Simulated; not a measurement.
# BeBH (singlet): correlated methods under varied settings at angle Be2–B1–H3 = 180.0°

What do other methods and options give for BeBH (singlet) at this geometry, and how long do they take?

Method: the settings change from run to run; program: unnamed code, Gaussian basis.

12 further runs of the same task are left out: 9 that didn't finish, 3 set aside as unsound or not needed.

### Step 1. The geometry

The geometry derives from a PBE0/def2-TZVP stationary point (not a proven minimum). One angle is set to the value named; bond lengths are kept.

3 atoms, charge 0, spin multiplicity 1.

Atoms are counted from 1 here; the program's logs count them from 0.

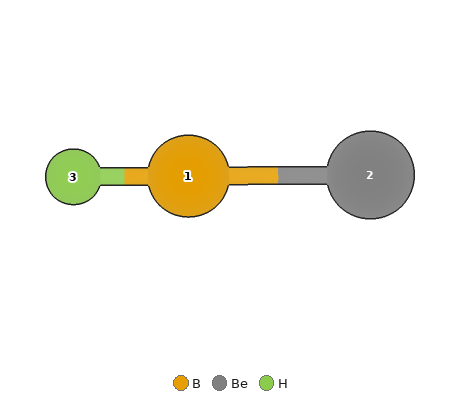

The structure; boron amber, beryllium grey, hydrogen green; atoms are numbered from 1 in the order of the file.

Geometry (Å):

| atom | x (Å) | y (Å) | z (Å) |
| --- | --- | --- | --- |
| B1 | 0.00000 | 0.00000 | 0.23512 |
| Be2 | 0.00000 | 0.00000 | -1.68129 |
| H3 | 0.00000 | 0.00000 | 1.44617 |

### Step 2. MRCISD+Q(relaxed)(4,3)/cc-pVDZ

in.yaml reads:

```yaml
crystal:
  periodic: [false, false, false]
  atoms:
    - {symbol: B, position_ang: [0.000000, 0.000000, 0.235121]}
    - {symbol: Be, position_ang: [0.000000, 0.000000, -1.681293]}
    - {symbol: H, position_ang: [0.000000, 0.000000, 1.446172]}
basis:
  gaussian: {orbitals: cc-pVDZ}
hamiltonian: {pseudopotentials: {relativity: none}}
correlation: {method: fic_mrcisd_q_relaxed, electrons: outside_noble_gas, active_space: {window: {electrons: 4, orbitals: 3}}}
```

Started as:

```
$ dft run in.yaml --threads 1 --pin off --events-out ev --progress --plain --max-ram 2393MiB
```

Standard output (excerpt; [...] marks lines left out):

```text
Functional definition: HF
  name "HF"
  cite "Fock, Z. Phys. 61, 126 (1930) doi:10.1007/BF01340294"
  parent pbe
[...]
307 factors; integrals over basis functions are off by at most 1.1e-3 eV
[...]
mean field -1079.67630145 eV, -39.6773722475 hartree, gradient 6.0e-6 eV, S^2 0.000000; 9 other end points of the search recorded, 0 dependent functions left out; unrestricted orbitals would lower it
reference -1079.25977902 eV, -39.6620653303 hartree; 5, 5 occupied and 28, 28 virtual orbitals, 307 factors
state -1081.71593314 eV, -39.7523273296 hartree
contracted CI cycle   1: correlation 0.00000000 eV, 0.0000000000 hartree, residual 1.13e1 eV
contracted CI cycle   2: correlation -2.53744492 eV, -0.0932493807 hartree, residual 1.88e0 eV
contracted CI cycle   3: correlation -2.62681565 eV, -0.0965336946 hartree, residual 5.67e-1 eV
contracted CI cycle   4: correlation -2.63533770 eV, -0.0968468742 hartree, residual 2.49e-1 eV
contracted CI cycle   5: correlation -2.63717982 eV, -0.0969145707 hartree, residual 9.76e-2 eV
contracted CI cycle   6: correlation -2.63745106 eV, -0.0969245385 hartree, residual 3.59e-2 eV
contracted CI cycle   7: correlation -2.63748526 eV, -0.0969257956 hartree, residual 1.50e-2 eV
contracted CI cycle   8: correlation -2.63749130 eV, -0.0969260175 hartree, residual 6.52e-3 eV
contracted CI cycle   9: correlation -2.63749240 eV, -0.0969260581 hartree, residual 2.59e-3 eV
contracted CI cycle  10: correlation -2.63749259 eV, -0.0969260649 hartree, residual 1.01e-3 eV
state -1081.71593314 eV, -39.7523273296 hartree; corrected -1084.53448141 eV, -39.8559070680 hartree
WARN: 1 active orbitals are nearly empty or full. The corrections depend on them more than the energy does, and are more stable in an active space without them
Total energy: -1084.53448141 eV, -39.8559070680 hartree
```

Run time: 0.63 s. Hardware: 1 thread of Arm Neoverse V1, shared host.

From the report: 4 determinants; active occupations 2.00, 1.00, 1.00. The report marks this result as in doubt.

### Step 3. MRCISD+Q(relaxed)(2,2)/6-31G

in.yaml reads:

```yaml
crystal:
  periodic: [false, false, false]
  atoms:
    - {symbol: B, position_ang: [0.000000, 0.000000, 0.235121]}
    - {symbol: Be, position_ang: [0.000000, 0.000000, -1.681293]}
    - {symbol: H, position_ang: [0.000000, 0.000000, 1.446172]}
basis:
  gaussian: {orbitals: 6-31G}
correlation: {method: fic_mrcisd_q_relaxed, electrons: outside_noble_gas, active_space: {window: {electrons: 2, orbitals: 2}}}
```

Launched as before.

Standard output (excerpt; [...] marks lines left out):

```text
Functional definition: HF
  name "HF"
  cite "Fock, Z. Phys. 61, 126 (1930) doi:10.1007/BF01340294"
  parent pbe
[...]
283 factors; integrals over basis functions are off by at most 2.6e-4 eV
[...]
mean field -1079.03135419 eV, -39.6536708728 hartree, gradient 4.2e-6 eV, S^2 0.000000; 12 other end points of the search recorded, 0 dependent functions left out; unrestricted orbitals would lower it
reference -1078.75603122 eV, -39.6435529403 hartree; 5, 5 occupied and 15, 15 virtual orbitals, 283 factors
state -1081.25443108 eV, -39.7353674417 hartree
contracted CI cycle   1: correlation 0.00000000 eV, 0.0000000000 hartree, residual 8.17e0 eV
contracted CI cycle   2: correlation -1.57325318 eV, -0.0578159879 hartree, residual 1.25e0 eV
contracted CI cycle   3: correlation -1.62422628 eV, -0.0596892149 hartree, residual 3.83e-1 eV
contracted CI cycle   4: correlation -1.62863704 eV, -0.0598513071 hartree, residual 1.40e-1 eV
contracted CI cycle   5: correlation -1.62934473 eV, -0.0598773144 hartree, residual 5.36e-2 eV
contracted CI cycle   6: correlation -1.62944275 eV, -0.0598809165 hartree, residual 1.79e-2 eV
contracted CI cycle   7: correlation -1.62945299 eV, -0.0598812930 hartree, residual 5.85e-3 eV
contracted CI cycle   8: correlation -1.62945407 eV, -0.0598813325 hartree, residual 2.12e-3 eV
contracted CI cycle   9: correlation -1.62945421 eV, -0.0598813377 hartree, residual 7.33e-4 eV
state -1081.25443108 eV, -39.7353674417 hartree; corrected -1082.96714821 eV, -39.7983086351 hartree
Total energy: -1082.96714821 eV, -39.7983086351 hartree
```

Wall time 0.42 s (1 thread of Arm Neoverse V1, shared host).

From the report: 2 determinants; active occupations 1.00, 1.00.

### Step 4. MP2 on RHF/6-31G

in.yaml: that of step 3 with these lines changed.

```diff
@@ -8,2 +8,4 @@
   gaussian: {orbitals: 6-31G}
-correlation: {method: fic_mrcisd_q_relaxed, electrons: outside_noble_gas, active_space: {window: {electrons: 2, orbitals: 2}}}
+magnetization: {spin_polarized: false}
+correlation: {method: mp2, electrons: all}
+output: {forces: true}
```

Same command.

Standard output (excerpt; [...] marks lines left out):

```text
Functional definition: HF
  name "HF"
  cite "Fock, Z. Phys. 61, 126 (1930) doi:10.1007/BF01340294"
  parent pbe
[...]
283 factors; integrals over basis functions are off by at most 2.6e-4 eV
[...]
mean field -1079.03135419 eV, -39.6536708728 hartree, gradient 4.2e-6 eV, S^2 0.000000; 12 other end points of the search recorded, 0 dependent functions left out; unrestricted orbitals would lower it
[...]
unrestricted determinant -1081.41433432 eV, -39.7412437772 hartree, S^2 1.0066
reference -1079.03135419 eV, -39.6536708728 hartree; 5, 5 occupied and 15, 15 virtual orbitals, 283 factors
second order -2.22839605 eV of doubles, -0.00000000 eV of singles
[...]
WARN: the method's energy lies above the unrestricted determinant's, so it is not that of the lowest state
WARN: the results are in doubt because the forces break the atoms' symmetry
Total energy: -1081.25975024 eV, -39.7355629173 hartree
Atom 0 at     0.000000     0.000000     0.235121 Å, force     1.429731    -0.000000    -1.321654 eV/Å
Atom 1 at     0.000000     0.000000    -1.681293 Å, force    -0.553635    -0.000000     1.775499 eV/Å
Atom 2 at     0.000000     0.000000     1.446172 Å, force    -0.876095     0.000000    -0.453845 eV/Å
Dipole moment:     0.332502     0.000000    -0.144188 e Å
In doubt: the forces break the atoms' symmetry
```

Run time: 0.27 s. Hardware: 1 thread of Arm Neoverse V1, shared host.

Mind the lines of doubt at the end of the log.

### Step 5. CCSD(T) on UHF/6-31G

in.yaml: that of step 4 with these lines changed.

```diff
@@ -8,4 +8,4 @@
   gaussian: {orbitals: 6-31G}
-magnetization: {spin_polarized: false}
-correlation: {method: mp2, electrons: all}
+magnetization: {spin_polarized: true, initial_magnetization: 0}
+correlation: {method: ccsd_t, electrons: all, diis_vectors: 4}
 output: {forces: true}
```

Same command.

Standard output (excerpt; [...] marks lines left out):

```text
Functional definition: HF
  name "HF"
  cite "Fock, Z. Phys. 61, 126 (1930) doi:10.1007/BF01340294"
  parent pbe
[...]
283 factors; integrals over basis functions are off by at most 2.6e-4 eV
[...]
mean field -1081.41433432 eV, -39.7412437773 hartree, gradient 1.6e-6 eV, S^2 1.006602; 19 other end points of the search recorded, 0 dependent functions left out
determinant -1081.41433432 eV, -39.7412437773 hartree, with singles and doubles -1083.20322349 eV, -39.8069842416 hartree
determinant -1079.62912218 eV, -39.6756384411 hartree, with singles and doubles -1082.00999785 eV, -39.7631340082 hartree
determinant -1079.47532057 eV, -39.6699863361 hartree, with singles and doubles -1082.05931910 eV, -39.7649465309 hartree
determinant -1079.19891406 eV, -39.6598285845 hartree, with singles and doubles -1081.70750291 eV, -39.7520175244 hartree
determinant -1078.75603122 eV, -39.6435529403 hartree, with singles and doubles -1081.75406457 eV, -39.7537286337 hartree
determinant -1078.49244128 eV, -39.6338661884 hartree, with singles and doubles -1081.56220212 eV, -39.7466778186 hartree
reference -1081.41433432 eV, -39.7412437773 hartree; 5, 5 occupied and 15, 15 virtual orbitals, 283 factors
second order -1.25046029 eV of doubles, -0.00000000 eV of singles
cycle   1  -1.78969484 eV  change   -8.1e-4 eV  update   6.4e-3
[...]
cycle  18  -1.82407745 eV  change    5.5e-7 eV  update   7.0e-7
perturbative correction -0.07592910 eV, -0.0027903429 hartree
WARN: the results are in doubt because among natural orbitals full CI differs from the method by +0.342 eV
[...]
Total energy: -1083.31434087 eV, -39.8110677302 hartree
Atom 0 at     0.000000     0.000000     0.235121 Å, force    -0.000000     0.000000    -0.629379 eV/Å
Atom 1 at     0.000000     0.000000    -1.681293 Å, force     0.000000    -0.000000     0.826938 eV/Å
Atom 2 at     0.000000     0.000000     1.446172 Å, force    -0.000000    -0.000000    -0.197558 eV/Å
Dipole moment:    -0.000000     0.000000     0.152692 e Å
In doubt: among natural orbitals full CI differs from the method by +0.342 eV
```

Run time: 1.6 s. Hardware: 1 thread of Arm Neoverse V1, shared host.

From the report: ⟨S²⟩ of the determinant 1.007 (pure singlet: 0.00); correlation -1.9000 eV; T1 0.020; largest double amplitude 0.25. The determinant is far from a pure spin state, so its energy mixes those of several spin states (harmless only where they are near-degenerate, as at dissociation). Mind the lines of doubt at the end of the log.

### Step 6. BCCD(T)/6-31G

in.yaml reads:

```yaml
crystal:
  periodic: [false, false, false]
  atoms:
    - {symbol: B, position_ang: [0.000000, 0.000000, 0.235121]}
    - {symbol: Be, position_ang: [0.000000, 0.000000, -1.681293]}
    - {symbol: H, position_ang: [0.000000, 0.000000, 1.446172]}
basis:
  gaussian: {orbitals: 6-31G}
magnetization: {spin_polarized: false}
hamiltonian: {xc: {name: r2SCAN}, pseudopotentials: {relativity: scalar}}
correlation: {method: bccd_t, electrons: outside_noble_gas}
scf: {lower_state_search: light}
```

The command is unchanged.

Standard output (excerpt; [...] marks lines left out):

```text
Functional definition: r2SCAN
  name "r2SCAN"
  cite "Furness, Kaplan, Ning, Perdew & Sun, J. Phys. Chem. Lett. 11, 8208 (2020) doi:10.1021/acs.jpclett.0c02405"
  cite "Furness, Kaplan, Ning, Perdew & Sun, J. Phys. Chem. Lett. 11, 9248 (2020) doi:10.1021/acs.jpclett.0c03077"
  parent r2scan
[...]
283 factors; integrals over basis functions are off by at most 2.6e-4 eV
[...]
mean field -1086.46731494 eV, -39.9269373899 hartree, gradient 2.6e-6 eV, S^2 0.000000; 10 other end points of the search recorded, 0 dependent functions left out; unrestricted orbitals would lower it
unrestricted determinant -1081.65680247 eV, -39.7501543176 hartree, S^2 1.0066
2 core orbitals not correlated: weight in the atoms' cores, before any rotation towards them, 1.000 or more for the frozen orbitals, at most 0.000 for the correlated occupied ones
reference -1079.07610631 eV, -39.6553154830 hartree; 3, 3 occupied and 15, 15 virtual orbitals, 283 factors
second order -2.44292068 eV of doubles, -0.12452335 eV of singles
cycle   1  -2.95850735 eV  change   -4.1e-1 eV  update   1.4e-1
[...]
cycle  18  -3.82197144 eV  change   -4.3e-6 eV  update   4.7e-6
perturbative correction -0.33629396 eV, -0.0123585750 hartree
WARN: these amplitudes may be one of several solutions (largest doubles amplitude 0.82, level shift 0.07 eV)
Total energy: -1083.23437172 eV, -39.8081289179 hartree
Relativity: scalar
```

It took 3.5 s on 1 thread of Arm Neoverse V1, shared host.

From the report: correlation -4.1583 eV; largest double amplitude 0.82. The report flags that the cluster equations may have other roots.

### Step 7. All runs side by side

Where basis and cores are those of an earlier FCI/6-31G run (-1082.9647 eV), and the state is the same kind, the miss against it is given. † marks a result that the program doubts.

| level | correlated | functions | energy (eV) | from FCI (meV) | time |
| --- | --- | --- | --- | --- | --- |
| MRCISD+Q(relaxed)(4,3)/cc-pVDZ † | outside noble gas | 33 | -1084.5345 |  | 0.63 s |
| MRCISD+Q(relaxed)(2,2)/6-31G | outside noble gas | 20 | -1082.9671 | -2.5 | 0.42 s |
| MP2 on RHF/6-31G † | all | 20 | -1081.2598 |  | 0.27 s |
| CCSD(T) on UHF/6-31G † | all | 20 | -1083.3143 |  | 1.6 s |
| BCCD(T)/6-31G (on r2SCAN orbitals, relativity set) † | outside noble gas | 20 | -1083.2344 |  | 3.5 s |

### Step 8. Results

```
quantity                                                        value
    runs                                                            5
quickest                                   MP2 on RHF/6-31G †, 0.27 s
 slowest  BCCD(T)/6-31G (on r2SCAN orbitals, relativity set) †, 3.5 s
```

**Reading.** Total energies in different bases, with other cores or another treatment of relativity can't be set against each other. BCCD(T)/6-31G (on r2SCAN orbitals, relativity set) † took 13 times as long as MP2 on RHF/6-31G †; the jobs differ in more than the method.
